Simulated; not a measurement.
**Single-point calculation, with input and output: GaP**

System: GaP (slab, 12 atoms in the cell).
Method: DFT, PBE, plane waves, PAW, no spin polarisation.

The structure derives from a Materials Project entry.

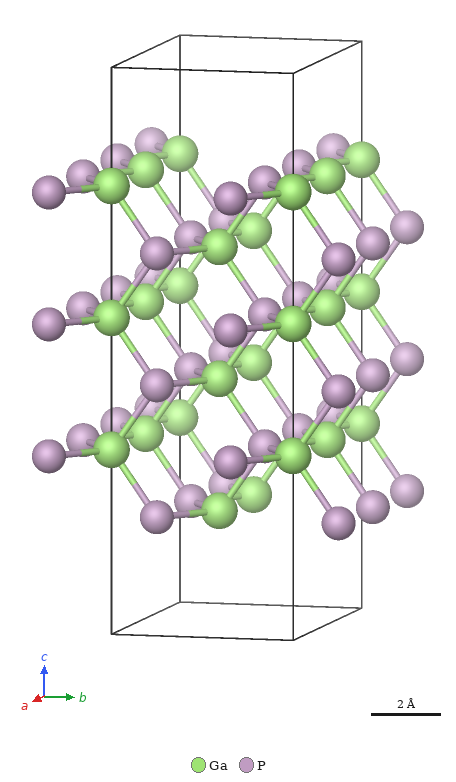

*The structure as given in the input (ball-and-stick view of the 2 × 1 repeat of the cell, with the vacuum cut short, seen slightly off an axis; bonded neighbours outside the cell are drawn too).*

Input file:
```yaml
crystal:
  lattice:
    - [3.8927055296, 0.0, 0.0]
    - [0.0, 5.5051169543, 0.0]
    - [0.0, 0.0, 24.7317638241]
  atoms:
    - { symbol: Ga, position: [0.5, 0.5, 0.303253745] }
    - { symbol: P, position: [0.0, 0.25, 0.303253745] }
    - { symbol: Ga, position: [0.0, 0.0, 0.381952247] }
    - { symbol: P, position: [0.5, 0.75, 0.381952247] }
    - { symbol: Ga, position: [0.5, 0.5, 0.460650749] }
    - { symbol: P, position: [0.0, 0.25, 0.460650749] }
    - { symbol: Ga, position: [0.0, 0.0, 0.539349251] }
    - { symbol: P, position: [0.5, 0.75, 0.539349251] }
    - { symbol: Ga, position: [0.5, 0.5, 0.618047753] }
    - { symbol: P, position: [0.0, 0.25, 0.618047753] }
    - { symbol: Ga, position: [0.0, 0.0, 0.696746255] }
    - { symbol: P, position: [0.5, 0.75, 0.696746255] }
basis:
  ecutwfc: 420
kpoints:
  mp_grid: { grid: [2, 2, 1] }
hamiltonian:
  xc: pbe
scf:
  occupations: { method: gaussian, width: 0.05 }
output:
  forces: true
  eigenvalues: true
  stress: true
efield:
  axis: 3
  dipole_correction: true
  ramp_width: 0.04
```

Machine: 4 threads of Arm Neoverse V2, 24 GiB of memory available, shared host.

Launched with:
```bash
dft run input.yaml --threads 4 --pin off --max-ram 8192MiB --backend cpu --events-out ev --progress --plain --runs-dir out
```

The program's output:
```
Engine: dft, aarch64-unknown-linux-gnu
Pseudopotentials: kind: paw
Pseudopotential: Ga, paw, valence charge 13, recommended cutoff 420 eV (normal), Ga.paw
Pseudopotential: P, paw, valence charge 5, recommended cutoff 420 eV (normal), P.paw
Functional definition: PBE
  parameter kappa = 0.804
  parameter beta = 0.06672455060314922
  exchange = pbe_x(kappa = kappa, mu = beta*pi^2/3)
  correlation = pbe_c(beta = beta)
Crystal: 12 atoms, lattice volume = 529.997 Å³
Basis set: ecut = 420 eV, 10393 PW (Γ), exchange–correlation on 54×80×360 points (8 copies of the dense FFT grid, shifted against one another)
Bands: 66, of which v1, the nominal top of the filled ones, is band 54 counted from 1 (53 counted from 0)
Symmetry: 2 space group operations
k-points: 4
Non-local potential: Ga, projectors of the file, l = 0: 2, l = 1: 2, l = 2: 3, l = 3: 1
Non-local potential: P, projectors of the file, l = 0: 2, l = 1: 2, l = 2: 2
PAW form: soft (Blöchl's): semilocal exchange-correlation on the pseudo side does not see the compensation charge
PAW one-centre angular grid: Ga, 590 points (default); XC on 64 Gauss nodes
PAW one-centre angular grid: P, 110 points (default); XC on 64 Gauss nodes
Initial density: superposition of atomic densities (neutral atoms: chi_scale 0, normalization atom), corrected by the library's trained network
Initial wavefunctions: pseudopotential atomic-orbital guess
Functional: x = pbe(κ = 0.804, μ = 0.2195149727645171), c = pbe(β = 0.06672455060314922)
SCF iter   1: F=—  HF=-27231.828893 eV  |F-HF|=—  |Δ(HF+E_count)|=         —  Δρ=5.01e-3  dr2=1.56e-1  ethr=1.77e-3  p=0.000 e·Å  D=5.17e-14 V/Å  ΔV_dip=-0.00 eV  dr2_dipole=1.72e-6  V_vac-E_F(+/−)=4.63/4.63 eV  ⟨swp⟩=9.2  Hψ=1270  notcnv=0  defer=7
efield: sawtooth ramp at fractional position 0.9800 (placed from the atoms, in the widest stretch of the axis that holds none; the zero of the levels goes with the place), width 0.0400; the density the first Hamiltonian is built on has a dipole p = 0.000 e·Å; the dipole correction subtracts the counter field D = 5.17e-14 V/Å, which shifts the + side's vacuum level by -0.00 eV against the − side's; the planar-averaged density in the ramp window peaks in size at 3.2e-6 e/Å³
preconditioner: auto → Resta (q_TF=auto, 2.093 Å⁻¹)  ε∞=2.6  [insulator: Δε(μ)=0.715 eV  Ē_g=13.198 eV  σ=0.050 eV  W_gap=1.00  n_scr=84 (ndim 8)  ℏωp=16.8 eV  f_vac=0.480  D(μ)=0.00/eV (n_scr^D=0)  ε∞_Penn≈2.6  vacuum switching on, ρ_ref=1.3e-2 e/Å³]
SCF iter   2: F=—  HF=-27231.795486 eV  |F-HF|=—  |Δ(HF+E_count)|=   3.34e-2  Δρ=2.46e-3  dr2=2.71e-2  ethr=1.44e-4  p=0.001 e·Å  D=2.24e-4 V/Å  ΔV_dip=-0.01 eV  dr2_dipole=4.76e-5  V_vac-E_F(+/−)=4.57/4.58 eV  ⟨swp⟩=3.2  Hψ=500  notcnv=0  defer=21
SCF iter   3: F=—  HF=-27231.795686 eV  |F-HF|=—  |Δ(HF+E_count)|=   2.01e-4  Δρ=9.35e-4  dr2=1.00e-2  ethr=2.51e-5  p=-0.005 e·Å  D=-1.65e-3 V/Å  ΔV_dip=0.04 eV  dr2_dipole=2.74e-3  V_vac-E_F(+/−)=4.54/4.50 eV  ⟨swp⟩=2.0  Hψ=453  notcnv=0  defer=21
SCF iter   4: F=—  HF=-27231.799730 eV  |F-HF|=—  |Δ(HF+E_count)|=   4.04e-3  Δρ=6.91e-4  dr2=7.09e-2  ethr=9.26e-6  p=0.021 e·Å  D=7.28e-3 V/Å  ΔV_dip=-0.18 eV  dr2_dipole=5.44e-2  V_vac-E_F(+/−)=4.44/4.62 eV  ⟨swp⟩=2.0  Hψ=442  notcnv=0  defer=21  recentre
SCF iter   5: F=—  HF=-27231.795344 eV  |F-HF|=—  |Δ(HF+E_count)|=   4.39e-3  Δρ=4.60e-4  dr2=6.45e-3  ethr=9.26e-6  p=-0.006 e·Å  D=-2.04e-3 V/Å  ΔV_dip=0.05 eV  dr2_dipole=4.16e-3  V_vac-E_F(+/−)=4.55/4.50 eV  ⟨swp⟩=2.0  Hψ=313  notcnv=0  defer=21
SCF iter   6: F=—  HF=-27231.795203 eV  |F-HF|=—  |Δ(HF+E_count)|=   1.41e-4  Δρ=1.61e-4  dr2=4.63e-4  ethr=5.97e-6  p=-0.001 e·Å  D=-4.14e-4 V/Å  ΔV_dip=0.01 eV  dr2_dipole=1.74e-4  V_vac-E_F(+/−)=4.52/4.51 eV  ⟨swp⟩=1.5  Hψ=263  notcnv=0  defer=21
SCF iter   7: F=—  HF=-27231.795257 eV  |F-HF|=—  |Δ(HF+E_count)|=   5.43e-5  Δρ=6.74e-5  dr2=3.22e-5  ethr=4.29e-7  p=-0.000 e·Å  D=-4.50e-5 V/Å  ΔV_dip=0.00 eV  dr2_dipole=1.80e-6  V_vac-E_F(+/−)=4.52/4.52 eV  ⟨swp⟩=2.0  Hψ=289  notcnv=0  defer=21
SCF iter   8: F=—  HF=-27231.795268 eV  |F-HF|=—  |Δ(HF+E_count)|=   1.02e-5  Δρ=1.83e-5  dr2=1.74e-6  ethr=2.99e-8  p=0.000 e·Å  D=7.64e-8 V/Å  ΔV_dip=-0.00 eV  dr2_dipole=1.37e-9  V_vac-E_F(+/−)=4.52/4.52 eV  ⟨swp⟩=2.0  Hψ=444  notcnv=0  defer=21
SCF iter   9: F=—  HF=-27231.795269 eV  |F-HF|=—  |Δ(HF+E_count)|=   1.22e-6  Δρ=5.65e-6  dr2=1.88e-7  ethr=1.61e-9  p=-0.000 e·Å  D=-5.52e-7 V/Å  ΔV_dip=0.00 eV  dr2_dipole=7.42e-10  V_vac-E_F(+/−)=4.52/4.52 eV  ⟨swp⟩=2.0  Hψ=447  notcnv=0  defer=21
SCF iter  10: F=-27231.795269 eV  HF=-27231.795269 eV  |F-HF|=1.07e-8  |Δ(HF+E_count)|=   2.49e-7  Δρ=1.91e-6  dr2=2.30e-8  ethr=9.26e-11  p=-0.000 e·Å  D=-4.26e-7 V/Å  ΔV_dip=0.00 eV  dr2_dipole=1.90e-11  V_vac-E_F(+/−)=4.52/4.52 eV  ⟨swp⟩=14.5  Hψ=1334  notcnv=0
SCF 1 converged in 10 iterations: F = -27231.795269 eV  dr2 = 2.30e-8
  greatest PAW one-centre occupation: 0.995 electrons in one spin orbital (limit 2), on the Ga atom at site 0 (counted from 0), in its partial waves of l = 2
```

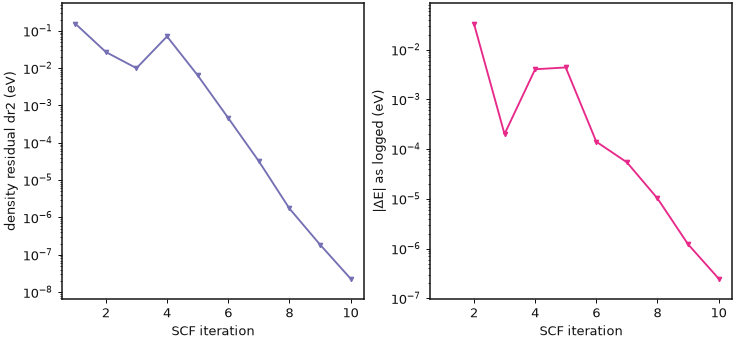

*Convergence of the self-consistent field: density residual dr2 and size of the energy change against the SCF iteration.*

The residual comes down, with one marked jump up, by a factor of about 7, at step 4.

```
SCF converged after 10 iterations
Free energy (F): -27231.795269 eV
Harris-Foulkes:  -27231.795269 eV  (|F-HF|=1.07e-8)
Internal energy: -27231.795269 eV  (E = F + TS)
E sigma→0 (E₀):  -27231.795269 eV
Fermi energy:    0.938174 eV
Dipole field:    D = 0.000003 V/Å  (p = 0.000009 e·Å, saw-weighted, corrected)
Work function:   Φ+ = 4.5194 eV   Φ− = 4.5195 eV
Levels:          The Fermi level and band energies are counted from a zero that moves with the ramp; work functions are not
--- Per-component energies (eV) ---
  E_band       = -1032.845111
  E_kinetic    = 1109.861110
  E_local      = -70830.166017  (includes V_loc(G=0)·N_el)
  E_nonlocal   = 2752.612304
  E_hartree    = 34577.339955
  E_xc         = -778.300095
  E_vxc        = -705.232013  (∫ρ·V_xc dr)
  E_paw        = -15350.302882  (= ΣΔE_a)
  E_vpaw       = -2514.606247  (= ΣTr[D̂ρ^β])
  E_aug_tail   = -0.000601  (compensation charges beyond the density's cutoff)
  E_efield     = 0.000000  (sawtooth field / dipole correction)
  E_vefield    = 0.000000  (∫n·V_field dr)
  E_ewald      = 21287.160957
  E_smearing   = -0.000000  (= −TS)
  E_closure    = 0.000000  (closes the sum)
  Σ components = -27231.795269   (vs F -27231.795269, Δ=0.00e0)
--- Forces (eV/Å), atoms counted from 1 ---
  atom   1  Ga     0.00000000    -1.14561256     1.39930171
  atom   2  P      0.00000000     0.35555243    -1.21533544
  atom   3  Ga     0.00000000     0.25133633     0.07126753
  atom   4  P      0.00000000     0.55482164    -0.59789668
  atom   5  Ga     0.00000000    -0.13756341     0.21927918
  atom   6  P      0.00000000     0.12149013     0.30194382
  atom   7  Ga     0.00000000    -0.13755756    -0.21928033
  atom   8  P      0.00000000     0.12149083    -0.30193152
  atom   9  Ga     0.00000000     0.25134372    -0.07126911
  atom  10  P      0.00000000     0.55481844     0.59788611
  atom  11  Ga     0.00000000    -1.14561581    -1.39930202
  atom  12  P      0.00000000     0.35554961     1.21533048
  max |Σ_I F_I| component: 5.38e-5 eV/Å
--- Stress (GPa, compression-positive) ---
        1.912328       0.000000       0.000000
        0.000000      -1.263331       0.000001
        0.000000       0.000001       0.081881
  P = ⅓ Tr σ = 0.2436 GPa (2.436 kbar)
--- Band table (eV) ---
  k-point 0: bands = ["-14.1607", "-14.1607", "-14.1449", "-14.1446", "-14.0726", "-14.0726", "-14.0407", "-14.0249", "-14.0162", "-13.9925", "-13.9884", "-13.9512", "-13.9500", "-13.9468", "-13.9455", "-13.9216", "-13.9128", "-13.8969", "-13.8743", "-13.8732", "-13.8715", "-13.8671", "-13.8668", "-13.8652", "-13.8153", "-13.8151", "-13.7831", "-13.7827", "-13.7666", "-13.7659", "-11.4661", "-10.8685", "-10.0106", "-9.1585", "-8.7014", "-8.6721", "-5.9398", "-5.5769", "-4.8461", "-3.5770", "-2.8693", "-2.8680", "-2.0160", "-1.9004", "-1.8010", "-1.4448", "-1.3142", "-0.6485", "-0.5997", "0.0136", "0.4361", "0.4516", "0.4677", "0.6197", "1.2566", "2.0120", "2.5511", "3.0428", "3.3915", "3.4371", "3.5922", "4.0632", "4.0926", "4.6772", "4.7538", "4.8903"]
  k-point 1: bands = ["-14.1624", "-14.1624", "-14.1435", "-14.1435", "-14.0728", "-14.0728", "-14.0297", "-14.0297", "-13.9986", "-13.9986", "-13.9761", "-13.9761", "-13.9499", "-13.9499", "-13.9360", "-13.9360", "-13.9035", "-13.9035", "-13.8808", "-13.8808", "-13.8718", "-13.8717", "-13.8689", "-13.8689", "-13.8155", "-13.8155", "-13.7820", "-13.7819", "-13.7653", "-13.7653", "-10.5083", "-10.5083", "-10.0577", "-10.0577", "-9.3796", "-9.3796", "-5.3879", "-5.3879", "-4.2227", "-4.2227", "-3.1865", "-3.1865", "-0.9920", "-0.9920", "-0.8922", "-0.8922", "-0.7952", "-0.7952", "-0.6267", "-0.6267", "-0.1559", "-0.1559", "0.3540", "0.3540", "1.3709", "1.3709", "2.8011", "2.8011", "3.3943", "3.3943", "3.7294", "3.7294", "4.6330", "4.6330", "5.2086", "5.2086"]
  k-point 2: bands = ["-14.1596", "-14.1596", "-14.1255", "-14.1255", "-14.1135", "-14.1135", "-14.0482", "-14.0482", "-13.9921", "-13.9921", "-13.9752", "-13.9752", "-13.9443", "-13.9443", "-13.9341", "-13.9341", "-13.8920", "-13.8920", "-13.8735", "-13.8735", "-13.8536", "-13.8536", "-13.8507", "-13.8507", "-13.8338", "-13.8337", "-13.7793", "-13.7793", "-13.7622", "-13.7621", "-9.7038", "-9.7038", "-9.2320", "-9.2320", "-8.4193", "-8.4193", "-5.6907", "-5.6907", "-5.0368", "-5.0368", "-4.7538", "-4.7538", "-2.5209", "-2.5209", "-2.1843", "-2.1843", "-1.9143", "-1.9143", "-1.6836", "-1.6836", "-1.1831", "-1.1831", "0.3706", "0.3706", "1.3950", "1.3950", "2.8254", "2.8254", "2.9697", "2.9697", "4.0102", "4.0102", "4.1326", "4.1326", "5.0049", "5.0049"]
  k-point 3: bands = ["-14.1576", "-14.1576", "-14.1250", "-14.1250", "-14.1135", "-14.1135", "-14.0382", "-14.0382", "-13.9951", "-13.9951", "-13.9731", "-13.9731", "-13.9488", "-13.9488", "-13.9363", "-13.9363", "-13.8911", "-13.8911", "-13.8821", "-13.8821", "-13.8574", "-13.8573", "-13.8555", "-13.8555", "-13.8337", "-13.8337", "-13.7791", "-13.7791", "-13.7610", "-13.7610", "-9.5443", "-9.5443", "-9.1036", "-9.1036", "-8.3203", "-8.3203", "-5.7920", "-5.7920", "-5.6354", "-5.6354", "-5.3907", "-5.3907", "-2.6741", "-2.6741", "-2.4319", "-2.4319", "-1.6551", "-1.6551", "-1.3522", "-1.3522", "-0.6691", "-0.6691", "0.2579", "0.2579", "1.3360", "1.3360", "3.4342", "3.4342", "4.5110", "4.5110", "5.0245", "5.0245", "5.1378", "5.1378", "5.4696", "5.4696"]
```

Key numbers:

```csv
quantity,value
outcome,converged
electrons treated,108
free energy,−27231.7953 eV
Fermi energy,0.938 eV
gap on the k-point mesh,0.64 eV
largest force (length of the vector),1.808 eV/Å
wall time,2.7 s (CPU time 10 s)
peak memory,1 GiB
```

Notes:

Settings chosen away from the usual ones: kpoints.mp_grid.grid set to [2, 2, 1] (from [7, 5, 1]). These settings are looser than, or depart from, a standard set-up, so the numbers are not reference values for this system.
